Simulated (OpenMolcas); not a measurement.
**Multiconfigurational calculation for Cr³⁺**

Cr³⁺, among 6 point charges of −2.2 e at 2.04 Å, octahedron (Oh), whose field is part of the energies. Computed at this level: state-averaged SS-CASPT2, IPEA shift 0.25, imaginary shift 0.1 hartree, closed shells 3s 3p correlated, active space 3 electrons in the shell 3d, basis ANO-RCC-VDZP, DKH2 scalar Hamiltonian, spin-orbit coupling by RASSI with atomic mean-field integrals (OpenMolcas).

Summary:

```
                                 quantity                                                     value
                                  outcome  converged; degenerate states are split by up to 430 cm⁻¹
      energy of the lowest spin-free term                                       −1058.32139 hartree
    energy of the lowest spin-orbit level                                       −1058.32157 hartree
                CASPT2 correlation energy                                           −0.2582 hartree
largest spread among components of a term                                                430.4 cm⁻¹
                  lowest reference weight                                                     0.948
                                 hardware                                 1 CPU thread, shared host
                                wall time                                                     3.5 s
```

Notes:

The components of ⁴T1, which symmetry makes degenerate, are split by 430 cm⁻¹ in CASPT2, and those of 9 more by over 50 cm⁻¹. This is an artefact; the levels of such states rest on averages and are uncertain by about as much. Caveats: point charges lack covalency, field too small at true ligand charges.

Input file:
```
&GATEWAY
Coord
1

Cr 0.0 0.0 0.0
Basis=ANO-RCC-VDZP
Group=XYZ
NoMove
AngMom=0.0 0.0 0.0
AMFI
XField
3 Angstrom 0
2.040000 0.000000 0.000000 -2.200000
0.000000 2.040000 0.000000 -2.200000
0.000000 0.000000 2.040000 -2.200000
&SEWARD
&RASSCF
FileOrb=start.orb
Symmetry=1
Spin=4
nActEl=3 0 0
Inactive=3 6
Ras2=5 0
CIRoot=10 10 1
SDav=10
CIMx=300
Iter=120 100
PrWF=0.3
OrbListing=Nothing
MaxOrb=0
>>> COPY $Project.JobIph JOB001
&RASSCF
FileOrb=start.orb
Symmetry=1
Spin=2
nActEl=3 0 0
Inactive=3 6
Ras2=5 0
CIRoot=40 40 1
SDav=40
CIMx=300
Iter=120 100
PrWF=0.3
OrbListing=Nothing
MaxOrb=0
>>> COPY $Project.JobIph JOB002
&RASSI
NrOfJobIphs=2 10 40
1 2 3 4 5 6 7 8 9 10
1 2 3 4 5 6 7 8 9 10 11 12 13 14 15 16 17 18 19 20 21 22 23 24 25 26 27
28 29 30 31 32 33 34 35 36 37 38 39 40
IphNames
JOB001
JOB002
EJob
SpinOrbit
DIPRint=1.0
SOCoupling=1000.0
Subsets=2
Property=9
'ANGMOM' 1 'ANGMOM' 2 'ANGMOM' 3 'MLTPL  1' 1 'MLTPL  1' 2 'MLTPL  1' 3
'AMFI' 1 'AMFI' 2 'AMFI' 3
SOProperty=3
'ANGMOM' 1 'ANGMOM' 2 'ANGMOM' 3
>>> COPY JOB001 $Project.JobIph
&CASPT2
Multistate=10 1 2 3 4 5 6 7 8 9 10
NoMult
Frozen=2 3
IPEA=0.25
Imaginary=0.1
MaxIter=60
WThr=0.0 0.3 0.05
PrWF=0.5
NoMix
>>> COPY JOB002 $Project.JobIph
&CASPT2
Multistate=40 1 2 3 4 5 6 7 8 9 10 11 12 13 14 15 16 17 18 19 20 21 22
23 24 25 26 27 28 29 30 31 32 33 34 35 36 37 38 39 40
NoMult
Frozen=2 3
IPEA=0.25
Imaginary=0.1
MaxIter=60
WThr=0.0 0.3 0.05
PrWF=0.5
NoMix
```

The file start.orb holds starting orbitals from an earlier step. A driver script formed the levels outside the program, from RASSI's spin-orbit matrix and the CASPT2 energies (for multi-state variants, the effective Hamiltonian), averaged over the components of each term or state. The log and the time are those of the CASPT2 step.

Launched with:
```bash
OMP_NUM_THREADS=1 MOLCAS_MEM=1689 MOLCAS_PROJECT=a pymolcas a.inp > a.log  # once for each step of the input, in one work folder
```

Log (extracts):
```
--- CASPT2 ---
Orbital specifications:
      -----------------------

      Symmetry species                           1   2
                                                ag  au
      Frozen orbitals                            2   3
      Inactive orbitals                          1   3
      Active orbitals                            5   0
      Secondary orbitals                         7  13
      Deleted orbitals                           0   0
      Number of basis functions                 15  19
Type of calculation                        SS-CASPT2
      Fock operator                              state-specific
      IPEA shift                                 0.25
      Real shift                                 0.00
      Imaginary shift                            0.10
      The input orbitals will be transformed to quasi-canonical
Reference energy:       -1058.0632236528
      E2 (Non-variational):      -0.2580853272
      Shift correction:          -0.0000843853
      E2 (Variational):          -0.2581697125
      Total energy:           -1058.3213933653
      Residual norm:              0.0000004471
      Reference weight:           0.95843
      Contributions to the CASPT2 correlation energy
      Active & Virtual Only:         -0.0171595821
      One Inactive Excited:          -0.1119735875
      Two Inactive Excited:          -0.1289521576
Reference energy:       -1058.0407821690
      E2 (Non-variational):      -0.2562248374
      Shift correction:          -0.0000805895
      E2 (Variational):          -0.2563054269
      Total energy:           -1058.2970875960
      Residual norm:              0.0000008080
      Reference weight:           0.95909
      Contributions to the CASPT2 correlation energy
      Active & Virtual Only:         -0.0161425992
      One Inactive Excited:          -0.1115485626
      Two Inactive Excited:          -0.1285336757
::    CASPT2 Root  1     Total energy:  -1058.32139337
::    CASPT2 Root  2     Total energy:  -1058.29708760
::    CASPT2 Root  3     Total energy:  -1058.29764281
::    CASPT2 Root  4     Total energy:  -1058.29732744
::    CASPT2 Root  5     Total energy:  -1058.27880692
::    CASPT2 Root  6     Total energy:  -1058.28063386
::    CASPT2 Root  7     Total energy:  -1058.27867272
::    CASPT2 Root  8     Total energy:  -1058.22619783
::    CASPT2 Root  9     Total energy:  -1058.22621862
::    CASPT2 Root 10     Total energy:  -1058.22718513
--- CASPT2 ---
Orbital specifications:
      -----------------------

      Symmetry species                           1   2
                                                ag  au
      Frozen orbitals                            2   3
      Inactive orbitals                          1   3
      Active orbitals                            5   0
      Secondary orbitals                         7  13
      Deleted orbitals                           0   0
      Number of basis functions                 15  19
Type of calculation                        SS-CASPT2
      Fock operator                              state-specific
      IPEA shift                                 0.25
      Real shift                                 0.00
      Imaginary shift                            0.10
      The input orbitals will be transformed to quasi-canonical
Reference energy:       -1057.9742825022
      E2 (Non-variational):      -0.2692515875
      Shift correction:          -0.0001043240
      E2 (Variational):          -0.2693559115
      Total energy:           -1058.2436384137
      Residual norm:              0.0000003516
      Reference weight:           0.95462
      Contributions to the CASPT2 correlation energy
      Active & Virtual Only:         -0.0217639907
      One Inactive Excited:          -0.1160846528
      Two Inactive Excited:          -0.1314029440
Reference energy:       -1057.9742825022
      E2 (Non-variational):      -0.2695012631
      Shift correction:          -0.0001045954
      E2 (Variational):          -0.2696058585
      Total energy:           -1058.2438883607
      Residual norm:              0.0000003600
      Reference weight:           0.95454
      Contributions to the CASPT2 correlation energy
      Active & Virtual Only:         -0.0217664346
      One Inactive Excited:          -0.1163302133
      Two Inactive Excited:          -0.1314046152
::    CASPT2 Root  1     Total energy:  -1058.24363841
::    CASPT2 Root  2     Total energy:  -1058.24388836
::    CASPT2 Root  3     Total energy:  -1058.23984657
::    CASPT2 Root  4     Total energy:  -1058.23979078
::    CASPT2 Root  5     Total energy:  -1058.23987025
::    CASPT2 Root  6     Total energy:  -1058.23244113
::    CASPT2 Root  7     Total energy:  -1058.22612168
::    CASPT2 Root  8     Total energy:  -1058.22621667
::    CASPT2 Root  9     Total energy:  -1058.22622226
::    CASPT2 Root 10     Total energy:  -1058.21192011
::    CASPT2 Root 11     Total energy:  -1058.21196148
::    CASPT2 Root 12     Total energy:  -1058.21202227
::    CASPT2 Root 13     Total energy:  -1058.20991254
::    CASPT2 Root 14     Total energy:  -1058.21069843
::    CASPT2 Root 15     Total energy:  -1058.21076090
::    CASPT2 Root 16     Total energy:  -1058.20353602
::    CASPT2 Root 17     Total energy:  -1058.20389441
::    CASPT2 Root 18     Total energy:  -1058.19164767
::    CASPT2 Root 19     Total energy:  -1058.19157742
::    CASPT2 Root 20     Total energy:  -1058.19172067
::    CASPT2 Root 21     Total energy:  -1058.17973108
::    CASPT2 Root 22     Total energy:  -1058.17955384
::    CASPT2 Root 23     Total energy:  -1058.17946980
::    CASPT2 Root 24     Total energy:  -1058.18020632
::    CASPT2 Root 25     Total energy:  -1058.18214967
::    CASPT2 Root 26     Total energy:  -1058.18141306
::    CASPT2 Root 27     Total energy:  -1058.15680413
::    CASPT2 Root 28     Total energy:  -1058.15674706
::    CASPT2 Root 29     Total energy:  -1058.13932328
::    CASPT2 Root 30     Total energy:  -1058.13632789
```

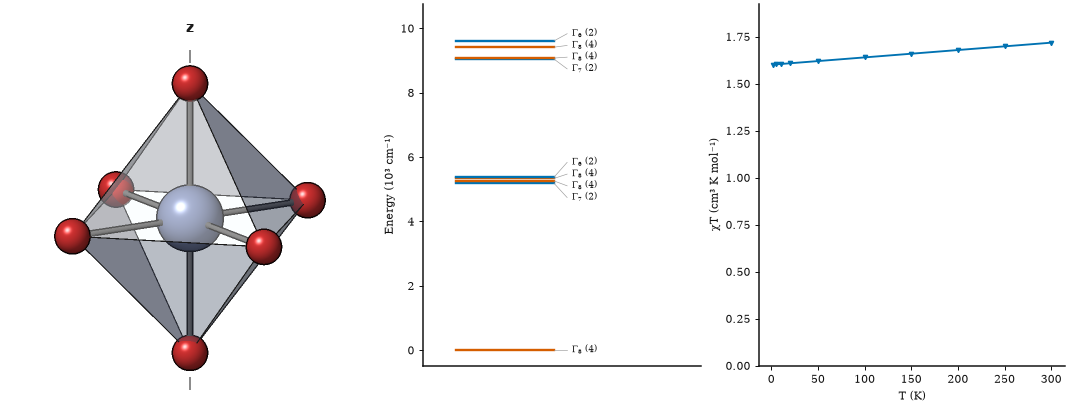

**Figure 1.** Cr³⁺ (3d³) among 6 point charges of −2.2 e at 2.04 Å, arranged as: octahedron (Oh), with its levels and susceptibility. Labels give the representation in O, Td, D4 or D3 as the site allows (double group for half-integer spin) where it could be assigned and, in brackets, the degeneracy; spin-free states, where drawn, share the zero of the spin-orbit levels. Powder susceptibility by Van Vleck's formula. The ground level is Γ₈, 4-fold degenerate, 100 % from states of spin multiplicity 4. The next level lies at 5,180 cm⁻¹ (Γ₇). χT is 1.60 cm³ K mol⁻¹ at 2 K and 1.72 at 300 K, an effective moment of 3.71 μB.

Timing: the OpenMolcas run behind this took 3.5 s of wall time on one thread (processor not recorded).
